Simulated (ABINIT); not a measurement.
A series of runs on TiO2 (Rutile).

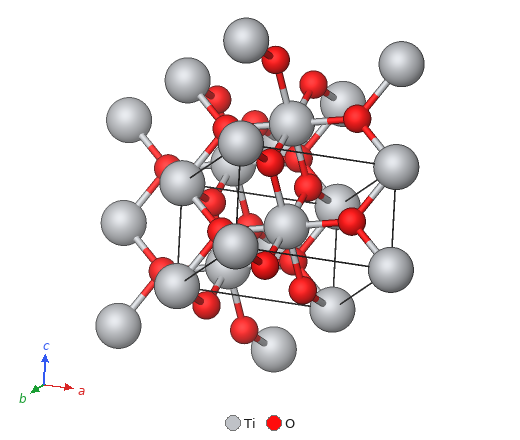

The structure (titanium light grey, oxygen red). 1×2×2 cells are drawn. Some periodic images of atoms are drawn too.

Symmetry: P4_2/mnm, No. 136, tetragonal system. Conventional cell: a = 4.592 Å, b = 4.592 Å, c = 2.957 Å, α = 90.00°, β = 90.00°, γ = 90.00°. Nearest to Ti lie 6 O at 1.95 to 1.98 Å. Nearest to O lie 3 Ti at 1.95 to 1.98 Å. Farther neighbours and most contacts between anions are not listed.

```xyz
6
Lattice="4.5922 0.0000 0.0000 0.0000 4.5922 0.0000 0.0000 0.0000 2.9574" Properties=species:S:1:pos:R:3 pbc="T T T"
Ti    0.0000    0.0000    0.0000
Ti    2.2961    2.2961    1.4787
O     1.4004    1.4004    0.0000
O     0.8957    3.6965    1.4787
O     3.1918    3.1918    0.0000
O     3.6965    0.8957    1.4787
```

The cell and positions come from the Crystallography Open Database and are kept as given unless a step says otherwise.

Binding of the lowest exciton below the direct gap on several meshes. The term is the screened Coulomb energy of one cell of the mesh. Program: ABINIT 10.8.3.

```
   run  mesh cell's Coulomb term (eV)  binding (eV)
8×8×14                         0.1198         0.137
8×8×12                         0.1262         0.143
 6×6×8                         0.1749         0.186
 4×4×6                         0.2523         0.253
 4×4×4                         0.2888         0.268
```

Fit the values against the mesh cell's Coulomb term by a straight line and predict the withheld run, 6×6×10 (mesh cell's Coulomb term = 0.1624). How good is the prediction?

Least squares: the means are x = 0.1924 and y = 0.197 eV; Σ(x − x̄)(y − ȳ) = 0.01832 and Σ(x − x̄)² = 0.02285, so the slope is 0.8018.

binding: 0.043 +0.8018 x eV, with an r.m.s. residual of 0.005 eV. It predicts 0.173 eV; the run gave 0.174 eV, a miss of +0.001 eV, 1 % of the range of the series. The prediction is good.

With all rows in place the slope between neighbours lies between +0.4004 and +1.019, so the series is no line and its intercept is not to be trusted; the two rows nearest to it give 0.014 eV.

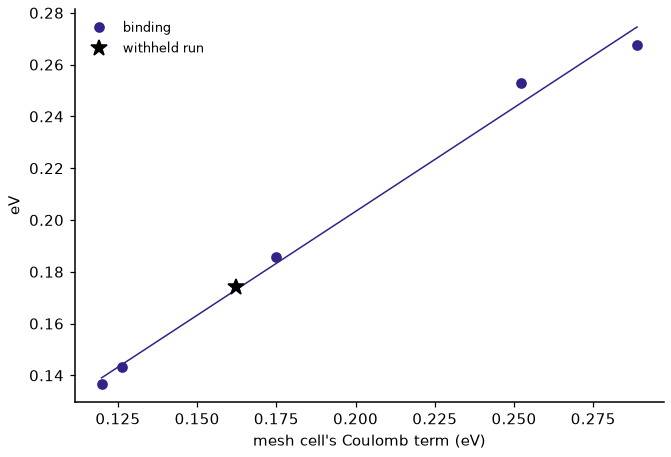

The fit and the withheld run.

The binding follows the mesh's own term while the mesh is too coarse to resolve the exciton, and levels off only beyond that, so no converged binding can be read from this line.

Limits: not at the basis limit; coarse k mesh.

Wall times in the study that this comes from, which may hold more runs than are used here (ABINIT, LDA, TiO2, 6 atoms, cutoff 38 Ha), all on 4 MPI ranks of Arm Neoverse V2, shared host:

| run | k-mesh | bands | empty bands | screening cutoff | wall time |
| --- | --- | --- | --- | --- | --- |
| SCF | 4×4×8 | – | – | – | 60 s |
| states at fixed density | 4×4×4 | 106 | – | – | 60 s |
| BSE | 4×4×4 | 25 | 1 | 3 Ha | 4.5 s |
| states at fixed density | 4×4×6 | 36 | – | – | 20 s |
| BSE | 4×4×6 | 25 | 1 | 3 Ha | 5.8 s |
| states at fixed density | 6×6×8 | 36 | – | – | 42 s |
| BSE | 6×6×8 | 25 | 1 | 3 Ha | 16 s |
| states at fixed density | 6×6×10 | 36 | – | – | 47 s |
| BSE | 6×6×10 | 25 | 1 | 3 Ha | 22 s |
| states at fixed density | 8×8×12 | 36 | – | – | 85 s |
| BSE | 8×8×12 | 25 | 1 | 3 Ha | 80 s |
| states at fixed density | 8×8×14 | 36 | – | – | 95 s |
| BSE | 8×8×14 | 25 | 1 | 3 Ha | 1.8 min |

Each time is that of one step. Some steps read the files of earlier runs, which need not all be listed here.

[Paths, hosts, dates, memory and timing lines, banners, echoed tables and standing remarks are left out of the program output.]

[Logs are printed without paths, hosts, clocks, repeated set-up lines and the standing remarks that a program may print on its own settings, such as how far it seeks lower states.]

[Runs of the session that timed out or met a known fault of the program may be left out.]

[Hosts, paths, dates, database ids (printed as entryN), source tags and the programs' standing remarks are cut or masked in the printed files.]

[G0W0 gaps are taken among the corrected bands and points alone; a level outside them can change the order at an edge.]

[Where the unnamed code stands beside ABINIT at settings called matched, ABINIT's density can come from a denser mesh and the files from another edition; pairs whose starting gaps differed by over 0.03 eV were left out, so agreement reads better than it is.]
